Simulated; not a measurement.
## FeS2 (Marcasite): converging the G0W0 gap

Aim: see how the G0W0 gap of FeS2 (Marcasite) on PBE moves with empty bands and screening cutoff, and what each rung costs.

Calculated with an electronic-structure code; G0W0 on PBE, plane waves, PAW.

The database entry behind the starting cell differs from later determinations by our own check (an axis about 0.6 % short against later determinations), so it need not match the best structure at ambient conditions.

In doubt: one-shot GW on d or f shells is unsure, so the values of those runs are not to be relied on.

## Step 1: The structure

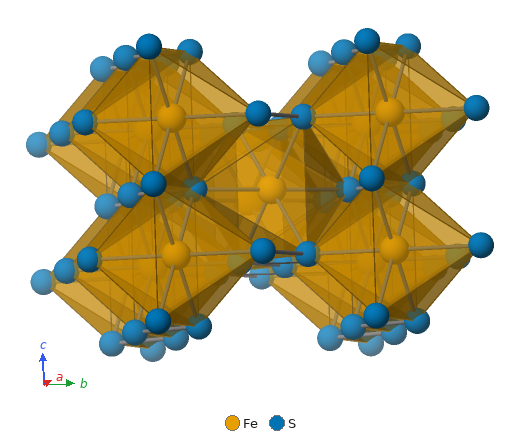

Start, viewed slightly off an axis; iron orange, sulfur blue. 2×1×1 cells are drawn. Some periodic images of atoms are drawn too.

The cell and positions come from the Crystallography Open Database and are kept as given unless a step says otherwise. The default PAW set here is soft_2. Its files were made with PBE.

## Step 2: 104 empty bands, screening to 69 eV

Now the one-shot GW correction: screening in the RPA, then the self-energy of the levels asked for.

File input.yaml:

```yaml
crystal:
  lattice:
    - [4.44, 0.0, 0.0]
    - [0.0, 5.39, 0.0]
    - [0.0, 0.0, 3.37]
  atoms:
    - { symbol: Fe, position: [0.0, 0.0, 0.0] }
    - { symbol: Fe, position: [0.5, 0.5, 0.5] }
    - { symbol: S, position: [0.203, 0.375, 0.0] }
    - { symbol: S, position: [0.297, 0.875, 0.5] }
    - { symbol: S, position: [0.797, 0.625, 0.0] }
    - { symbol: S, position: [0.703, 0.125, 0.5] }
kpoints:
  mp_grid: { grid: [4, 4, 6] }
hamiltonian:
  xc: pbe
scf:
  occupations: { method: fixed }
gw:
  n_empty_bands: 104
  ecut_chi: 69
  qp_bands: [v2, c2]
  qp_kpoints: band_edges
  screening: { model: contour_deformation }
```

Command:

```sh
> dft run input.yaml --threads 3 --pin off --max-ram 92160MiB --backend cuda --events-out ev --progress --plain --runs-dir out --devices 1 --max-vram 13GiB  # rebuilt from the run's record
```

Numbers of over 12 decimals in the logs are rounded to 6 here.

The program printed:

```text
GPUs: using 1 of 1 available (devices: 1).
Engine: dft, x86_64-unknown-linux-gnu
Pseudopotentials: kind: paw
Pseudopotential: Fe, paw, valence charge 16, recommended cutoff 420 eV (normal), Fe.paw
Pseudopotential: S, paw, valence charge 6, recommended cutoff 420 eV (normal), S.paw
Functional definition: PBE
  parameter kappa = 0.804
  parameter beta = 0.066725
  exchange = pbe_x(kappa = kappa, mu = beta*pi^2/3)
  correlation = pbe_c(beta = beta)
device memory: the entry about to start is reckoned to put 1.3 GiB on a device that reports 32.4 GiB free (of which the cap on the GPU budget leaves the run 13.0 GiB)
GPU FFT provider: cuFFT
GPU libraries: cuBLAS 13.8.2, cuFFT 12.4.0, cuSOLVER 12.3.4
Crystal: 6 atoms, lattice volume = 80.649 Å³
Basis set: ecut = 420 eV, 1587 PW (Γ)
Bands: 34, of which v1, the nominal top of the filled ones, is band 28 counted from 1 (27 counted from 0)
Symmetry: 8 space group operations
Space group: Pnnm (ITA 58), of the structure as read, at distance tolerance 4.3e-5 Å
k-points: 36 of 96
Non-local potential: Fe, projectors of the file, l = 0: 3, l = 1: 2, l = 2: 3, l = 3: 1
Non-local potential: S, projectors of the file, l = 0: 2, l = 1: 2, l = 2: 2
PAW form: soft (Blöchl's): semilocal exchange-correlation on the pseudo side does not see the compensation charge
PAW one-centre angular grid: Fe, 590 points (default); XC on 64 Gauss nodes
PAW one-centre angular grid: S, 110 points (default); XC on 64 Gauss nodes
Initial density: superposition of atomic densities (neutral atoms: chi_scale 0, normalization atom), corrected by the library's trained network
Initial wavefunctions: pseudopotential atomic-orbital guess
GPU buffer pool allocated for 28800 grid points (all kernels)
GPU transforms: local potential and band sums: pruned to the plane-wave sphere, on 30×40×24
Functional: x = pbe(κ = 0.804, μ = 0.219515), c = pbe(β = 0.066725)
SCF iter   1: F=—  HF=-12572.409797 eV  |F-HF|=—  |Δ(HF+E_count)|=         —  Δρ=6.45e-3  dr2=1.04e-2  ethr=1.77e-3  ⟨swp⟩=4.8  Hψ=4321  notcnv=0  defer=128
preconditioner: auto → Resta (q_TF=auto, 2.567 Å⁻¹)  ε∞=13.2  [insulator: Δε(μ)=0.929 eV  Ē_g=7.498 eV  n_scr=20 (ndim 8)  ℏωp=26.2 eV  f_vac=0.000  ε∞_Penn≈13.2]
SCF iter   2: F=—  HF=-12572.406455 eV  |F-HF|=—  |Δ(HF+E_count)|=   3.34e-3  Δρ=3.97e-3  dr2=5.86e-3  ethr=1.85e-5  ⟨swp⟩=2.1  Hψ=2281  notcnv=0  defer=144
SCF iter   3: F=—  HF=-12572.408133 eV  |F-HF|=—  |Δ(HF+E_count)|=   1.68e-3  Δρ=5.31e-3  dr2=2.06e-2  ethr=1.05e-5  ⟨swp⟩=2.8  Hψ=2220  notcnv=0  defer=144  recentre
SCF iter   4: F=—  HF=-12572.406111 eV  |F-HF|=—  |Δ(HF+E_count)|=   2.02e-3  Δρ=5.99e-4  dr2=1.06e-4  ethr=1.05e-5  ⟨swp⟩=2.3  Hψ=1700  notcnv=0  defer=143
SCF iter   5: F=—  HF=-12572.406126 eV  |F-HF|=—  |Δ(HF+E_count)|=   1.41e-5  Δρ=1.35e-4  dr2=1.03e-5  ethr=1.89e-7  ⟨swp⟩=2.5  Hψ=2008  notcnv=0  defer=105
SCF iter   6: F=—  HF=-12572.406128 eV  |F-HF|=—  |Δ(HF+E_count)|=   2.61e-6  Δρ=3.99e-5  dr2=1.04e-6  ethr=1.84e-8  ⟨swp⟩=2.4  Hψ=1693  notcnv=0  defer=65
SCF iter   7: F=—  HF=-12572.406129 eV  |F-HF|=—  |Δ(HF+E_count)|=   3.94e-7  Δρ=1.86e-5  dr2=2.39e-7  ethr=1.86e-9  ⟨swp⟩=2.4  Hψ=1839  notcnv=0  defer=65
SCF iter   8: F=-12572.406129 eV  HF=-12572.406129 eV  |F-HF|=9.23e-9  |Δ(HF+E_count)|=   4.02e-9  Δρ=4.46e-6  dr2=1.49e-8  ethr=1.79e-10  ⟨swp⟩=7.9  Hψ=3937  notcnv=0
SCF 1 converged in 8 iterations: F = -12572.406129 eV  dr2 = 1.49e-8
  greatest PAW one-centre occupation: 1.000 electrons in one spin orbital (limit 2), on the Fe atom at site 1 (counted from 0), in its partial waves of l = 0
device memory: the entry about to start is reckoned to put 1.8 GiB on a device that reports 26.4 GiB free (of which the cap on the GPU budget leaves the run 13.0 GiB)
NSCF: frozen V_eff on 36 k-points
the band table was solved once the SCF had ended and its energy, with any forces and stress, was formed, with the checks that follow a solve (4850 applications of the Hamiltonian). They found nothing against the state; the energy, forces and stress were not computed again (output.eigenvalues in the input reference)
device memory: the entry about to start is reckoned to put 3.0 GiB on a device that reports 26.4 GiB free (of which the cap on the GPU budget leaves the run 13.0 GiB)
NSCF: frozen V_eff on 36 k-points
G₀W₀ screening: q 1/36
[... further progress lines ...]
SCF converged after 8 iterations
Free energy (F): -12572.406129 eV
Harris-Foulkes:  -12572.406129 eV  (|F-HF|=9.23e-9)
Internal energy: -12572.406129 eV  (E = F + TS)
E sigma→0 (E₀):  -12572.406129 eV
Fermi energy:    12.659727 eV
--- Per-component energies (eV) ---
  E_band       = -481.953995
  E_kinetic    = 1147.280651
  E_local      = -6145.460875  (includes V_loc(G=0)·N_el)
  E_nonlocal   = 540.301777
  E_hartree    = 2623.749709
  E_xc         = -630.498916
  E_vxc        = -662.428223  (∫ρ·V_xc dr)
  E_paw        = -5128.637221  (= ΣΔE_a)
  E_vpaw       = -609.159208  (= ΣTr[D̂ρ^β])
  E_aug_tail   = 0.001657  (compensation charges beyond the density's cutoff)
  E_ewald      = -4979.142911
  E_smearing   = -0.000000  (= −TS)
  E_closure    = 0.000000  (closes the sum)
  Σ components = -12572.406129   (vs F -12572.406129, Δ=0.00e0)
--- Band table (eV; the first three rows and the last of 36) ---
  k-point 0: bands = [... 24 lower, 11.7078, 11.8915, 11.9306, 12.1993, 13.8618, 14.1352, 15.3847, 15.7995, ... 2 higher]
  k-point 1: bands = [... 24 lower, 11.6823, 11.7833, 12.4393, 12.5041, 14.1671, 14.2248, 14.9238, 15.4604, ... 2 higher]
  k-point 2: bands = [... 24 lower, 11.6257, 11.7964, 12.4634, 12.5998, 14.0352, 14.3427, 14.4276, 14.8209, ... 2 higher]
  k-point 35: bands = [... 24 lower, 12.0629, 12.0629, 12.3421, 12.3421, 14.2805, 14.2805, 14.8174, 14.8174, ... 2 higher]
--- G₀W₀: contour deformation, 7 samples at zero and on the imaginary axis and 1 off it, 96 q-points, 104 empty bands' worth ---
  eigenvalues of the whole cell's RPA ε∞ on this k-mesh (on a slab, of 1 + 4πα/V) = 18.2801, 20.2760, 21.3111; static W/v taken at q = 0 is 0.049938
  gw.qp_kpoints: band_edges: 36 of 36 stored k-points solved, in 2 passes; an edge of the gap read off the rows below is read off those points alone
  `?` marks the rows in doubt; gw_qp.tsv's column doubts and the gw_qp event give each row's grounds
    ik  band        ε_KS         Σx   Σc(E_QP)       V_xc       Z   E_QP_lin       E_QP  E_QP is
     0    27     11.9306   -33.6066     5.2010   -29.2777  0.6515    12.7815    12.8027  root
     0    28     12.1993   -30.6801     3.1582   -28.4459  0.6751    13.1083    13.1233  root
     0    29     13.8618   -11.9456    -3.3050   -15.7138  0.7589    14.3286    14.3251  root
     0    30     14.1352   -25.5928    -3.4859   -30.2448  0.6815    15.3553    15.3014  root
     1    27     12.4393   -31.9697     4.4719   -28.2910  0.6728    13.2195    13.2324  root
     1    28     12.5041   -31.2942     4.9669   -27.0025  0.6770    13.1687    13.1794  root
     1    29     14.1671   -17.6996    -2.5824   -20.9699  0.7276    14.8644    14.8550  root
     1    30     14.2248   -24.5810    -3.8816   -29.6184  0.6825    15.4357    15.3805  root
     2    27     12.4634   -34.2028     5.7038   -29.2789  0.6614    13.2282    13.2433  root
     2    28     12.5998   -34.9310     6.2897   -29.3820  0.6605    13.3259    13.3405  root
     2    29     14.0352   -23.4721    -3.9194   -28.5235  0.6869    15.2146    15.1672  root
     2    30     14.3427   -23.4510    -3.9824   -28.5428  0.6856    15.5002    15.4521  root
     3    27     12.2969   -35.6096     6.5830   -29.8267  0.6452    13.0769    13.0971  root
     3    28     12.2969   -35.6096     6.5830   -29.8267  0.6452    13.0769    13.0971  root
     3    29     14.2049   -22.2605    -5.0106   -28.4361  0.6813    15.4368    15.3698  root
     3    30     14.2049   -22.2605    -5.0106   -28.4361  0.6813    15.4368    15.3698  root
     4    27     12.0904   -33.2598     5.0481   -29.0570  0.6590    12.9179    12.9358  root
     4    28     12.1942   -29.2459     4.1266   -25.7838  0.6851    12.8491    12.8587  root
     4    29     13.7870   -14.8199    -2.9617   -18.3756  0.7451    14.3867    14.3811  root
     4    30     13.9693   -24.1956    -3.3163   -28.6300  0.6920    15.1257    15.0873  root
     5    27     12.3231   -31.5990     5.2480   -27.0253  0.6702    12.9856    12.9974  root
     5    28     12.5322   -30.8560     4.6600   -26.8766  0.6805    13.2027    13.2128  root
     5    29     14.0996   -22.5503    -3.9472   -27.5988  0.6945    15.2418    15.2010  root
     5    30     14.2735   -16.2432    -2.9590   -19.8560  0.7320    14.9367    14.9273  root
[...]
7    29     13.8196   -23.6994    -4.4081   -29.3401  0.6847    15.0987    15.0521  root ?
     7    30     13.8196   -23.6994    -4.4081   -29.3401  0.6847    15.0987    15.0521  root ?
[...]
10    29     13.7586   -22.7175    -4.5680   -28.4852  0.6903    15.0182    14.9583  root ?
    10    30     13.7586   -22.7175    -4.5680   -28.4852  0.6903    15.0182    14.9583  root ?
[...]
19    29     13.7684   -21.9231    -5.0206   -28.1786  0.6910    15.0506    15.0033  root ?
[...]
34    27     12.2285   -34.4178     6.1423   -29.0579  0.6498    12.9922    13.0110  root
    34    28     12.2285   -34.4178     6.1423   -29.0579  0.6498    12.9922    13.0110  root
    34    29     14.3693   -19.4155    -3.3531   -23.6325  0.7107    15.2546    15.2332  root
    34    30     14.3693   -19.4155    -3.3531   -23.6325  0.7107    15.2546    15.2332  root
    35    27     12.3421   -36.1693     6.8018   -30.1644  0.6446    13.1193    13.1390  root
    35    28     12.3421   -36.1693     6.8018   -30.1644  0.6446    13.1193    13.1390  root
    35    29     14.2805   -15.4721    -3.2892   -19.4299  0.7348    14.9590    14.9490  root
    35    30     14.2805   -15.4721    -3.2892   -19.4299  0.7348    14.9590    14.9490  root
```

It took 27 s on 1 × NVIDIA H100 80GB HBM3 (shared by 6 runs) with 3 threads of AMD EPYC 7R13 (Zen 3), shared host; peak memory 1.3 GiB.

Reading the cycles: dr2 is the Hartree energy of the density residual (eV), the measure of convergence; HF is the Harris–Foulkes estimate of the energy, which meets the free energy F at convergence.

Numbers from this step:

| Property | Result |
| --- | --- |
| bands summed | 132 |
| RPA ε∞ on this mesh (eigenvalues) | 18.28, 20.28, 21.31 |
| plane waves in the screening matrix | 113 |
| q-points in the mesh | 96 |
| G0W0 gap on the mesh | 0.9810 eV |
| k of the valence top | 0.25, 0, 0.1667 |
| k of the conduction bottom | 0, 0, 0 |
| starting gap on the mesh | 0.9165 eV |
| Z at the valence top | 0.6848 |
| Z at the conduction bottom | 0.7589 |
| least direct G0W0 gap on the computed points | 1.202 eV |

The gap on the mesh goes from 0.92 eV to 0.98 eV, a correction of +0.06 eV, though a band edge has moved to another state.

## Step 3: 296 empty bands, screening to 138 eV

Bands and screening cutoff are moved together, since each hides the error of the other.

Edit input.yaml of step 2 so:

```diff
@@ -19,4 +19,4 @@
 gw:
-  n_empty_bands: 104
-  ecut_chi: 69
+  n_empty_bands: 296
+  ecut_chi: 138
   qp_bands: [v2, c2]
```

The program printed:

```text
GPUs: using 1 of 1 available (devices: 1).
[...]
GPU FFT provider: cuFFT
GPU libraries: cuBLAS 13.8.2, cuFFT 12.4.0, cuSOLVER 12.3.4
Crystal: 6 atoms, lattice volume = 80.649 Å³
Basis set: ecut = 420 eV, 1587 PW (Γ)
Bands: 34, of which v1, the nominal top of the filled ones, is band 28 counted from 1 (27 counted from 0)
Symmetry: 8 space group operations
[...]
k-points: 36 of 96
[...]
GPU buffer pool allocated for 28800 grid points (all kernels)
[...]
SCF iter   1: F=—  HF=-12572.409797 eV  |F-HF|=—  |Δ(HF+E_count)|=         —  Δρ=6.45e-3  dr2=1.04e-2  ethr=1.77e-3  ⟨swp⟩=4.8  Hψ=4321  notcnv=0  defer=128
[...]
SCF iter   8: F=-12572.406129 eV  HF=-12572.406129 eV  |F-HF|=9.23e-9  |Δ(HF+E_count)|=   4.02e-9  Δρ=4.46e-6  dr2=1.49e-8  ethr=1.79e-10  ⟨swp⟩=7.9  Hψ=3937  notcnv=0
SCF 1 converged in 8 iterations: F = -12572.406129 eV  dr2 = 1.49e-8
[...]
NSCF: frozen V_eff on 36 k-points
[...]
G₀W₀ screening: q 1/36
[... further progress lines ...]
SCF converged after 8 iterations
Free energy (F): -12572.406129 eV
[...]
Internal energy: -12572.406129 eV  (E = F + TS)
E sigma→0 (E₀):  -12572.406129 eV
Fermi energy:    12.659727 eV
[...]
--- Band table (eV; the first three rows and the last of 36) ---
  k-point 0: bands = [... 24 lower, 11.7078, 11.8915, 11.9306, 12.1993, 13.8618, 14.1352, 15.3847, 15.7995, ... 2 higher]
  k-point 1: bands = [... 24 lower, 11.6823, 11.7833, 12.4393, 12.5041, 14.1671, 14.2248, 14.9238, 15.4604, ... 2 higher]
  k-point 2: bands = [... 24 lower, 11.6257, 11.7964, 12.4634, 12.5998, 14.0352, 14.3427, 14.4276, 14.8209, ... 2 higher]
  k-point 35: bands = [... 24 lower, 12.0629, 12.0629, 12.3421, 12.3421, 14.2805, 14.2805, 14.8174, 14.8174, ... 2 higher]
[...]
0    27     11.9306   -33.6066     5.0047   -29.2777  0.6391    12.5917    12.6063  root
     0    28     12.1993   -30.6801     2.8840   -28.4459  0.6634    12.8402    12.8491  root
     0    29     13.8618   -11.9456    -3.6781   -15.7138  0.7532    13.9520    13.9519  root
     0    30     14.1352   -25.5928    -3.8131   -30.2448  0.6713    14.9947    14.9742  root
     1    27     12.4393   -31.9697     4.2569   -28.2910  0.6622    13.0097    13.0175  root
     1    28     12.5041   -31.2942     4.7523   -27.0025  0.6679    12.9593    12.9648  root
     1    29     14.1671   -17.6996    -2.8905   -20.9699  0.7199    14.5495    14.5469  root
     1    30     14.2248   -24.5810    -4.2306   -29.6184  0.6724    15.0524    15.0316  root
[...]
35    27     12.3421   -36.1693     6.6655   -30.1644  0.6351    12.9880    13.0026  root
    35    28     12.3421   -36.1693     6.6655   -30.1644  0.6351    12.9880    13.0026  root
    35    29     14.2805   -15.4721    -3.6200   -19.4299  0.7275    14.6205    14.6183  root
    35    30     14.2805   -15.4721    -3.6200   -19.4299  0.7275    14.6205    14.6183  root
```

Wall time 58 s (1 × NVIDIA H100 80GB HBM3 (shared by 6 runs) with 3 threads); peak memory 1.9 GiB.

This step gave:

| Property | Result |
| --- | --- |
| bands summed | 324 |
| RPA ε∞ on this mesh (eigenvalues) | 18.04, 19.97, 20.84 |
| plane waves in the screening matrix | 297 |
| q-points in the mesh | 96 |
| G0W0 gap on the mesh | 0.7628 eV |
| k of the valence top | 0, 0, 0.3333 |
| k of the conduction bottom | 0, 0, 0 |
| starting gap on the mesh | 0.9165 eV |
| Z at the valence top | 0.6515 |
| Z at the conduction bottom | 0.7532 |
| least direct G0W0 gap on the computed points | 1.103 eV |

Against the run with 4×4×6 mesh, 104 empty bands, screening to 69 eV, the gap moves by −0.22 eV.

## Step 4: 638 empty bands, screening to 230 eV

Edit input.yaml of step 3 so:

```diff
@@ -19,4 +19,4 @@
 gw:
-  n_empty_bands: 296
-  ecut_chi: 138
+  n_empty_bands: 638
+  ecut_chi: 230.0
   qp_bands: [v2, c2]
```

The program printed:

```text
GPUs: using 1 of 1 available (devices: 1).
[...]
GPU FFT provider: cuFFT
GPU libraries: cuBLAS 13.8.2, cuFFT 12.4.0, cuSOLVER 12.3.4
Crystal: 6 atoms, lattice volume = 80.649 Å³
Basis set: ecut = 420 eV, 1587 PW (Γ)
Bands: 34, of which v1, the nominal top of the filled ones, is band 28 counted from 1 (27 counted from 0)
Symmetry: 8 space group operations
[...]
k-points: 36 of 96
[...]
1    30     14.2248   -24.5810    -4.3818   -29.6184  0.6650    14.8937    14.8805  root
[...]
35    27     12.3421   -36.1693     6.5625   -30.1644  0.6271    12.8885    12.8996  root
    35    28     12.3421   -36.1693     6.5625   -30.1644  0.6271    12.8885    12.8996  root
    35    29     14.2805   -15.4721    -3.7685   -19.4299  0.7245    14.4704    14.4698  root
    35    30     14.2805   -15.4721    -3.7685   -19.4299  0.7245    14.4704    14.4698  root
[key lines of the parts left out:]
SCF converged after 8 iterations
Free energy (F): -12572.406129 eV
Fermi energy:    12.659727 eV
```

Run time: 3.3 min. Hardware: 1 × NVIDIA H100 80GB HBM3 (shared by 6 runs) with 3 threads; peak memory 4.2 GiB; 6.5 min of CPU time.

Numbers from this step:

| Item | Value |
| --- | --- |
| bands summed | 666 |
| RPA ε∞ on this mesh (eigenvalues) | 18.00, 19.92, 20.76 |
| plane waves in the screening matrix | 631 |
| G0W0 gap on the mesh | 0.7082 eV |
| k of the valence top | 0, 0, 0.3333 |
| k of the conduction bottom | 0, 0, 0 |
| starting gap on the mesh | 0.9165 eV |
| least direct G0W0 gap on the computed points | 1.056 eV |

Against the run with 4×4×6 mesh, 296 empty bands, screening to 138 eV, the gap moves by −0.05 eV.

## Step 5: Changing the k mesh: 4×2×4 mesh, 296 empty bands, screening to 138 eV

Only the mesh changes. It samples the long-range screening, which converges on its own terms. Bands and cutoff differ from the step before, so it is read against an earlier run that matches them.

Edit input.yaml of step 4 so:

```diff
@@ -13,3 +13,3 @@
 kpoints:
-  mp_grid: { grid: [4, 4, 6] }
+  mp_grid: { grid: [4, 2, 4] }
 hamiltonian:
@@ -19,4 +19,4 @@
 gw:
-  n_empty_bands: 638
-  ecut_chi: 230.0
+  n_empty_bands: 296
+  ecut_chi: 138
   qp_bands: [v2, c2]
```

The program printed:

```text
GPUs: using 1 of 1 available (devices: 1).
[...]
GPU FFT provider: cuFFT
GPU libraries: cuBLAS 13.8.2, cuFFT 12.4.0, cuSOLVER 12.3.4
Crystal: 6 atoms, lattice volume = 80.649 Å³
Basis set: ecut = 420 eV, 1587 PW (Γ)
Bands: 34, of which v1, the nominal top of the filled ones, is band 28 counted from 1 (27 counted from 0)
Symmetry: 8 space group operations
[...]
k-points: 18 of 32
[...]
1    30     14.3131   -20.0613    -2.9186   -23.5018  0.7041    14.8409    14.8349  root
[...]
17    27     12.3455   -36.2053     6.6972   -30.1666  0.6342    12.9891    13.0039  root
    17    28     12.3455   -36.2053     6.6972   -30.1666  0.6342    12.9891    13.0039  root
    17    29     14.2780   -15.4050    -3.6805   -19.4227  0.7269    14.6176    14.6152  root
    17    30     14.2780   -15.4050    -3.6805   -19.4227  0.7269    14.6176    14.6152  root
[key lines of the parts left out:]
SCF converged after 8 iterations
Free energy (F): -12572.397168 eV
Fermi energy:    12.675366 eV
```

Run time: 25 s. Hardware: 1 × NVIDIA H100 80GB HBM3 (shared by 6 runs) with 3 threads; peak memory 1.5 GiB; 50 s of CPU time.

This step gave:

```yaml
bands_summed: 324
rpa_eps_infinity_on_this_mesh_eigenvalues: 18.15, 20.25, 20.78
plane_waves_in_the_screening_matrix: 297
g0w0_gap_on_the_mesh: 0.7490 eV
k_of_the_valence_top: 0.25, 0, 0.25
k_of_the_conduction_bottom: 0, 0, 0
starting_gap_on_the_mesh: 0.8994 eV
least_direct_g0w0_gap_on_the_computed_points: 1.120 eV
```

Against the run with 4×4×6 mesh, 296 empty bands, screening to 138 eV, the gap moves by −0.014 eV. A band edge is found at another k point on this mesh.

(Part 1 of 2 ends here.)

[Paths, hosts, dates, memory and timing lines, banners, echoed tables and standing remarks are left out of the program output.]

[Logs are printed without paths, hosts, clocks, repeated set-up lines and the standing remarks that a program may print on its own settings, such as how far it seeks lower states.]

[Runs of the session that timed out or met a known fault of the program may be left out.]

[Cells called generated may have been cut or substituted from an entry of the Crystallography Open Database or the Materials Project.]

[Hosts, paths, dates, database ids (printed as entryN), source tags and the programs' standing remarks are cut or masked in the printed files.]
